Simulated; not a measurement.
## Run report: Mg5Se6, single-point calculation

Mg5Se6, computed with RHF-MP2, frozen core/def2-SVP.

The geometry comes from this level: r2SCAN-D4/def2-SVP.

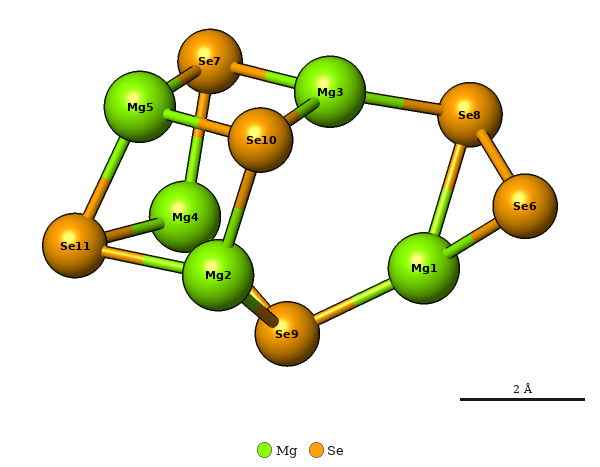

Fig. 1: The input geometry (ball-and-stick view, seen on its broad side; atoms are numbered from 1 in the order of the input). Sticks mark near contacts. Bond lengths as drawn: Mg–Se 2.44 to 2.61 Å and Se–Se 2.47 Å.

### The input
```yaml
crystal:
  periodic: [false, false, false]
  atoms:
    - {symbol: Mg, position_ang: [0.083696, 1.175651, 2.420190]}
    - {symbol: Mg, position_ang: [-0.598566, 1.598178, -1.299116]}
    - {symbol: Mg, position_ang: [1.365081, -1.023106, 0.262517]}
    - {symbol: Mg, position_ang: [-2.142127, -0.797319, -0.360809]}
    - {symbol: Mg, position_ang: [-0.062585, -1.129601, -2.532543]}
    - {symbol: Se, position_ang: [2.480760, 1.499741, 2.772250]}
    - {symbol: Se, position_ang: [-0.437042, -2.687536, -0.522258]}
    - {symbol: Se, position_ang: [1.702883, -0.840637, 2.760109]}
    - {symbol: Se, position_ang: [-1.885087, 1.437365, 0.949425]}
    - {symbol: Se, position_ang: [1.701637, 0.560687, -1.714170]}
    - {symbol: Se, position_ang: [-2.208641, 0.206577, -2.735594]}
basis:
  gaussian: {orbitals: def2-SVP, initial_orbitals: start.molden}
correlation: {method: mp2}
scf: {omitted_lower_state_checks: [starts]}
output: {orbitals: {seedname: orbitals}}
```

Run on 4 threads of Arm Neoverse V2, 23 GiB of memory available, shared host.

Launch command:
```bash
dft run in.yaml --threads 4 --pin off --events-out ev --progress --plain --max-ram 6963MiB
```

### Output
```
Functional definition: HF
  name "HF"
  cite "Fock, Z. Phys. 61, 126 (1930) doi:10.1007/BF01340294"
  parent pbe
  exchange = exact_x
  correlation = 0
these checks for a lower state are left out or cut short: starts
2562 factors; integrals over basis functions are off by at most 7.2e-4 eV
mean field evaluation 1: about -418933.6193 eV, gradient 3.4e1 eV
mean field evaluation 2: about -418935.3012 eV, gradient 1.7e0 eV
mean field evaluation 4: about -418935.8854 eV, gradient 1.6e0 eV
mean field evaluation 8: about -418935.8963 eV, gradient 5.7e-4 eV
mean field -418935.89634811 eV, -15395.6102258436 hartree, gradient 9.0e-7 eV, S^2 0.000000; 0 other end points of the search recorded, 0 dependent functions left out
59 core orbitals not correlated: weight in the atoms' cores, before any rotation towards them, 1.000 or more for the frozen orbitals, at most 0.000 for the correlated occupied ones
reference -418935.89634811 eV, -15395.6102258436 hartree; 73, 73 occupied and 150, 150 virtual orbitals, 2562 factors
second order -43.15260269 eV of doubles, -0.00000000 eV of singles
Total energy: -418979.04895080 eV, -15397.1960547426 hartree
Checks for a lower state left out: starts
```

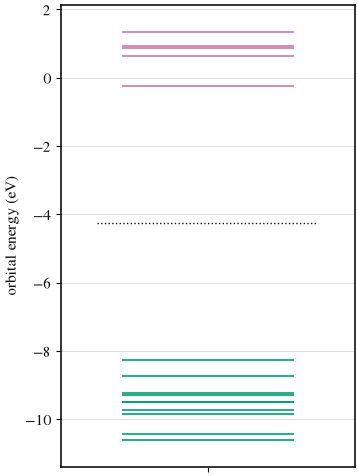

Fig. 2: Orbital energies near the frontier; the dotted line parts filled from empty levels, and levels within 0.02 eV of each other stand side by side. Highest filled −8.25 eV, lowest empty −0.23 eV, 8.02 eV apart.

### Results in brief

```csv
quantity,value
outcome,converged
total energy,−418979.0490 eV
mean-field energy,−418935.8963 eV
SCF solution under orbital rotations,stable
HOMO,−8.25 eV
LUMO,−0.23 eV
wall time,31 s (CPU time 2 min)
peak memory,1.7 GiB
```
